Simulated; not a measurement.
# Single-point calculation, with input and output: Ta

Ta (P1, 8 atoms in the cell), computed with DFT r2SCAN, scalar-relativistic, plane waves, PAW, no spin polarisation.

The structure derives from an entry of the Crystallography Open Database. It belongs to a series of runs on one base structure; here: all atoms moved at random (sigma 0.03 A a component). Figures and captions count atoms from 1; the log counts them from 0 in places.

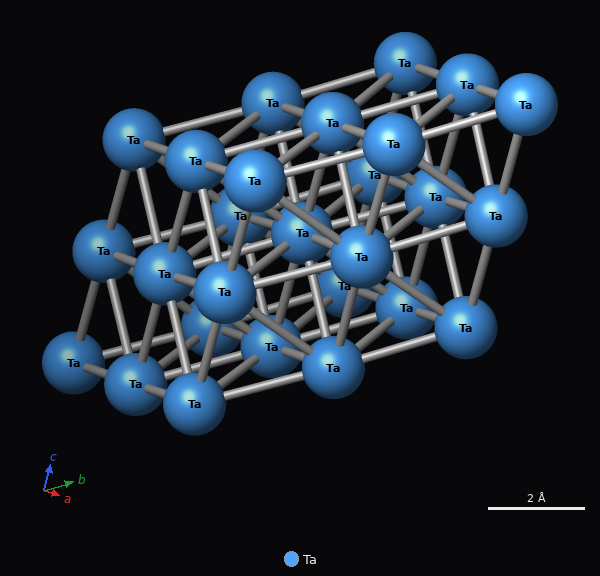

The structure as given in the input (ball-and-stick view of the cell of the calculation, seen slightly off an axis). An atom can appear more than once, as a periodic image. Near neighbours in the periodic cell (some may lie outside the picture): Ta has 12 Ta at 2.89 to 3.07 Å.

Key numbers

```csv
quantity,value
outcome,converged
space group (tolerance 0.01 Å),P1 (1)
electrons treated,104
free energy,−79552.5651 eV
Fermi energy,18.012 eV
gap on the k-point mesh,none (metallic)
pressure,−1.39 GPa
largest force (length of the vector),0.799 eV/Å
hardware,"2 threads of Oxide Virtual Turin-like (Zen 5), 32 GiB of memory available, shared host"
wall time,4 min (CPU time 7.9 min)
peak memory,3.8 GiB
```

Remarks

Spin–orbit coupling is left out, which matters for Ta.

Input
```yaml
crystal:
  lattice:
    - [0.0, 4.22, 4.22]
    - [4.22, 0.0, 4.22]
    - [4.22, 4.22, 0.0]
  atoms:
    - { symbol: Ta, position: [0.0038176462, -0.0088249093, 0.0079898904] }
    - { symbol: Ta, position: [-0.0011861188, -0.0061064577, 0.5068247062] }
    - { symbol: Ta, position: [-0.0034915672, 0.5098013313, -0.0075589242] }
    - { symbol: Ta, position: [0.0070555332, 0.497452319, 0.4947957396] }
    - { symbol: Ta, position: [0.5013216301, -5.34111e-05, 0.0001869106] }
    - { symbol: Ta, position: [0.4920445248, 0.0012900657, 0.4941418445] }
    - { symbol: Ta, position: [0.504792787, 0.5011633218, -0.0009703468] }
    - { symbol: Ta, position: [0.4956455645, 0.5052777403, 0.5045901796] }
basis:
  ecutwfc: 500
kpoints:
  mp_grid: { grid: [10, 10, 10] }
hamiltonian:
  xc: r2scan
scf:
  occupations: { method: gaussian, width: 0.15 }
output:
  forces: true
  stress: true
  eigenvalues: true
```

Command:
```bash
dft run input.yaml --threads 2 --pin off --max-ram 5120MiB --backend cpu --events-out ev --progress --plain --runs-dir out
```

Output
```
Engine: dft, x86_64-unknown-linux-gnu
Pseudopotentials: kind: paw
Pseudopotential: Ta, paw, valence charge 13, recommended cutoff 500 eV (meta_gga), Ta.paw
Functional definition: r2SCAN
  parameter k0 = 0.174
  parameter k1 = 0.065
  parameter a1 = 4.9479
  exchange = r2scan_x(k0 = k0, k1 = k1, a1 = a1)
  correlation = r2scan_c
Crystal: 8 atoms, lattice volume = 150.303 Å³
Basis set: ecut = 500 eV, 3839 PW (Γ), exchange–correlation on 180×180×180 points (64 copies of the dense FFT grid, shifted against one another)
Bands: 63, of which v1, the nominal top of the filled ones, is band 52 counted from 1 (51 counted from 0)
Symmetry: 1 space group operations
Space group: P1 (ITA 1), of the structure as read, at distance tolerance 5.3e-5 Å
k-points: 504 of 1000 (time reversal used)
Non-local potential: Ta, projectors of the file, l = 0: 3, l = 1: 2, l = 2: 2, l = 3: 1
PAW form: soft (Blöchl's): semilocal exchange-correlation on the pseudo side does not see the compensation charge
PAW frozen core: Ta, regenerated for the run's functional (the file was generated under x = pbe(κ = 0.804, μ = 0.2195149727645171), c = pbe(β = 0.06672455060314922))
PAW one-centre angular grid: Ta, 590 points (default); XC on 160 Gauss nodes
Initial density: superposition of atomic densities (neutral atoms: chi_scale 0, normalization atom), corrected by the library's trained network
Initial wavefunctions: pseudopotential atomic-orbital guess
Functional: x = r2scan, c = r2scan; τ floored in thin density (d = 2e-4 eV/Å³)
SCF iter   1: F=—  HF=-79552.416457 eV  |F-HF|=—  |Δ(HF+E_count)|=         —  Δρ=6.82e-3  dr2=2.49e-2  dr2_τ=1.27e-1  ethr=1.77e-3  ⟨swp⟩=5.4  Hψ=123273  notcnv=0
preconditioner: auto → Kerker (q_TF=auto, 2.566 Å⁻¹)  [metal: Δε(μ)=0.002 eV  Ē_g=3.947 eV  σ=0.150 eV  W_gap=0.01  n_scr=50 (ndim 8)  ℏωp=19.2 eV  f_vac=0.000  D(μ)=8.95/eV (n_scr^D=88)]
SCF iter   2: F=—  HF=-79552.553977 eV  |F-HF|=—  |Δ(HF+E_count)|=   1.38e-1  Δρ=4.78e-3  dr2=1.43e-2  dr2_τ=2.63e-3  ethr=2.40e-5  ⟨swp⟩=2.0  Hψ=59490  notcnv=0
SCF iter   3: F=—  HF=-79552.564827 eV  |F-HF|=—  |Δ(HF+E_count)|=   1.08e-2  Δρ=3.98e-4  dr2=2.30e-4  dr2_τ=1.51e-4  ethr=1.38e-5  ⟨swp⟩=3.0  Hψ=60405  notcnv=0
SCF iter   4: F=—  HF=-79552.564943 eV  |F-HF|=—  |Δ(HF+E_count)|=   1.16e-4  Δρ=1.64e-4  dr2=3.36e-5  dr2_τ=4.38e-6  ethr=2.21e-7  ⟨swp⟩=2.0  Hψ=40572  notcnv=0
SCF iter   5: F=—  HF=-79552.565106 eV  |F-HF|=—  |Δ(HF+E_count)|=   1.63e-4  Δρ=5.79e-5  dr2=8.43e-6  dr2_τ=1.31e-6  ethr=3.23e-8  ⟨swp⟩=2.0  Hψ=41125  notcnv=0
SCF iter   6: F=—  HF=-79552.565106 eV  |F-HF|=—  |Δ(HF+E_count)|=   8.35e-8  Δρ=9.49e-6  dr2=1.28e-7  dr2_τ=1.75e-8  ethr=8.10e-9  ⟨swp⟩=2.0  Hψ=40513  notcnv=0
SCF iter   7: F=-79552.565106 eV  HF=-79552.565106 eV  |F-HF|=8.34e-9  |Δ(HF+E_count)|=   1.17e-8  Δρ=5.26e-6  dr2=3.84e-8  dr2_τ=8.21e-9  ethr=9.62e-11  ⟨swp⟩=10.7  Hψ=123106  notcnv=0
SCF 1 converged in 7 iterations: F = -79552.565106 eV  dr2 = 3.84e-8
  greatest PAW one-centre occupation: 0.998 electrons in one spin orbital (limit 2), on the Ta atom at site 1 (counted from 0), in its partial waves of l = 0
SCF converged after 7 iterations
Free energy (F): -79552.565106 eV
Harris-Foulkes:  -79552.565106 eV  (|F-HF|=8.34e-9)
Internal energy: -79552.465109 eV  (E = F + TS)
E sigma→0 (E₀):  -79552.515107 eV
Entropy (-TS):   -0.099998 eV (-12.500 meV/atom)
Fermi energy:    18.012111 eV
--- Per-component energies (eV) ---
  E_band       = -1026.064360
  E_kinetic    = 2925.518635
  E_local      = -4579.010495  (includes V_loc(G=0)·N_el)
  E_nonlocal   = 114.170708
  E_hartree    = 1577.288741
  E_xc         = -1631.802369
  E_vxc        = -1770.453914  (∫ρ·V_xc dr)
  E_paw        = -67381.141307  (= ΣΔE_a)
  E_vpaw       = -959.671466  (= ΣTr[D̂ρ^β])
  E_aug_tail   = 0.000655  (compensation charges beyond the density's cutoff)
  E_vtau       = 88.804064  (kinetic-family band-sum trace: ∫τ·v_τ [+ j·A + Jᵃ·Aᵃ] dr)
  E_ewald      = -10571.439435
  E_core_change = -6.050242  (= ΣΔE_core)
  E_smearing   = -0.099998  (= −TS)
  E_closure    = 0.000000  (closes the sum)
  Σ components = -79552.565106   (vs F -79552.565106, Δ=0.00e0)
--- Forces (eV/Å), atoms counted from 1 ---
  atom   1  Ta     0.23762799    -0.37550410     0.33298745
  atom   2  Ta     0.21570206    -0.70352085     0.14995108
  atom   3  Ta    -0.15144071     0.62447135    -0.47497019
  atom   4  Ta     0.11384227     0.02324204    -0.38736477
  atom   5  Ta     0.15529776    -0.36860021     0.07683600
  atom   6  Ta     0.27022604     0.55593583     0.39484705
  atom   7  Ta    -0.22678923     0.11083806    -0.00807363
  atom   8  Ta    -0.61446802     0.13313481    -0.08421341
  max |Σ_I F_I| component: 3.07e-6 eV/Å
--- Stress (GPa, compression-positive) ---
       -1.478234      -0.047070      -0.010878
       -0.047070      -1.256933       0.016698
       -0.010878       0.016698      -1.429855
  P = ⅓ Tr σ = -1.3883 GPa (-13.883 kbar)
--- Band table (eV; the first three rows and the last of 504) ---
  k-point 0: bands = ["-51.4333", "-51.3408", "-51.3360", "-51.3320", "-51.3317", "-51.3070", "-51.3024", "-51.2987", "-17.8267", "-17.8236", "-17.8228", "-17.8213", "-17.7575", "-17.7544", "-17.7542", "-17.1359", "-17.1351", "-17.1337", "-17.1319", "-17.1307", "-17.1284", "-16.8960", "-16.8956", "-16.8946", "-16.8918", "-16.8908", "-16.8894", "-16.8860", "-16.8841", "-16.7507", "-16.7499", "-16.7485", "9.4778", "13.1916", "13.1930", "13.1954", "13.1979", "13.4647", "13.4671", "13.4686", "14.4960", "14.5001", "14.5045", "18.2843", "18.2898", "18.3217", "18.3357", "18.3429", "18.3489", "18.3537", "18.3593", "18.4127", "18.4711", "18.4992", "18.5441", "18.5550", "18.5830", "18.6263", "20.8221", "20.8570", "20.8600", "21.7575", "21.7985"]
  k-point 1: bands = ["-51.4309", "-51.3413", "-51.3364", "-51.3324", "-51.3305", "-51.3078", "-51.3031", "-51.2994", "-17.8156", "-17.8131", "-17.8097", "-17.7985", "-17.7450", "-17.7426", "-17.7411", "-17.1506", "-17.1450", "-17.1370", "-17.1276", "-17.1253", "-17.1231", "-16.9149", "-16.9120", "-16.9031", "-16.8984", "-16.8976", "-16.8949", "-16.8851", "-16.8836", "-16.7775", "-16.7533", "-16.7524", "9.5823", "13.1609", "13.2808", "13.2837", "13.2912", "13.5332", "13.5339", "13.5384", "14.5536", "14.5652", "14.5760", "17.9988", "18.0211", "18.0505", "18.2854", "18.3747", "18.3855", "18.4132", "18.4248", "18.4372", "18.4527", "18.5133", "18.5360", "18.5802", "18.6213", "18.6549", "20.5278", "20.5599", "20.5648", "21.7027", "21.7409"]
  k-point 2: bands = ["-51.4241", "-51.3463", "-51.3357", "-51.3309", "-51.3282", "-51.3102", "-51.3053", "-51.3014", "-17.7840", "-17.7825", "-17.7772", "-17.7282", "-17.7105", "-17.7090", "-17.7069", "-17.1823", "-17.1711", "-17.1581", "-17.1114", "-17.1087", "-17.1068", "-16.9661", "-16.9606", "-16.9443", "-16.9163", "-16.9144", "-16.9118", "-16.8759", "-16.8753", "-16.8559", "-16.7632", "-16.7622", "9.8880", "13.0367", "13.5351", "13.5418", "13.5516", "13.7249", "13.7288", "13.7379", "14.7323", "14.7558", "14.7775", "17.4945", "17.5068", "17.5265", "17.8509", "18.1618", "18.3688", "18.4082", "18.4437", "18.4954", "18.5246", "18.6786", "18.6901", "18.7031", "18.7263", "18.7381", "19.8075", "19.8392", "19.8483", "21.5720", "21.6063"]
  k-point 503: bands = ["-51.3872", "-51.3826", "-51.3259", "-51.3232", "-51.3192", "-51.3177", "-51.3159", "-51.3105", "-17.6518", "-17.6475", "-17.6470", "-17.6419", "-17.6373", "-17.6316", "-17.3269", "-17.2958", "-17.2246", "-17.1977", "-17.1781", "-17.1623", "-17.1603", "-17.1295", "-17.0234", "-17.0167", "-17.0138", "-17.0110", "-17.0043", "-16.9979", "-16.8259", "-16.8212", "-16.8183", "-16.8113", "11.6384", "11.6706", "14.4227", "14.4365", "14.4514", "14.4782", "14.4904", "14.5065", "15.7809", "15.8176", "15.8488", "15.9006", "15.9167", "15.9683", "17.1720", "17.2794", "17.6571", "17.7090", "17.7255", "17.7571", "17.7928", "17.8232", "18.9478", "18.9526", "18.9805", "19.0135", "20.3801", "20.4103", "20.4760", "20.4830", "20.5128"]
```

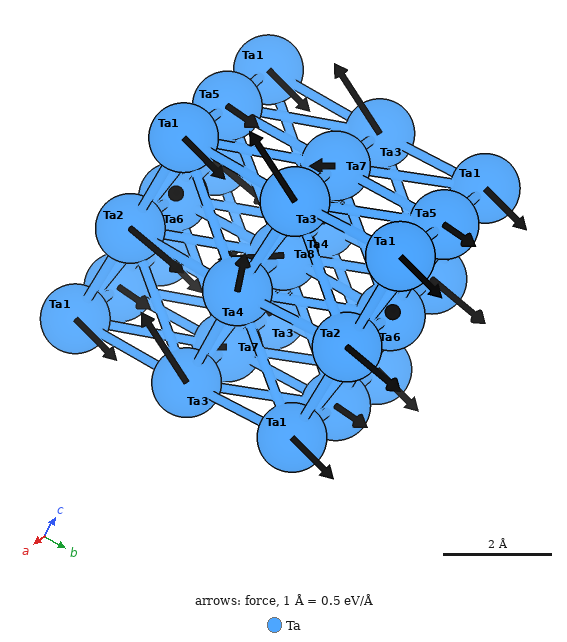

Forces on the atoms as black arrows (ball-and-stick view of the cell of the calculation, seen at an oblique angle; atoms are numbered from 1 in the order of the input). The largest act on Ta3 (0.80 eV/Å); Ta2 (0.75 eV/Å); Ta6 (0.73 eV/Å); Ta8 (0.63 eV/Å), among others. The geometry is not a stationary point of this energy.

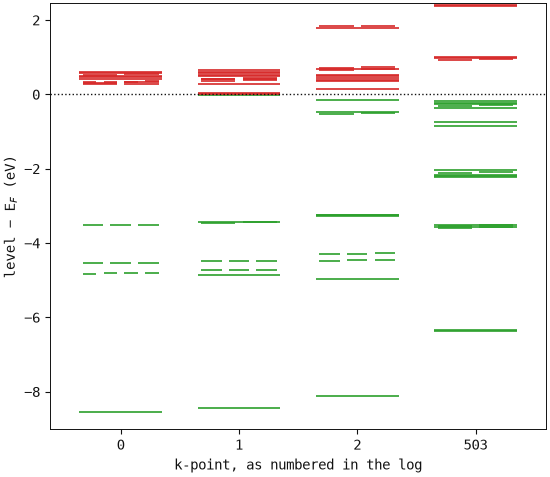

Kohn–Sham levels near the Fermi level (dotted) at the few k-points that the log prints; levels within 0.02 eV of each other stand side by side. The system is metallic on the full mesh.
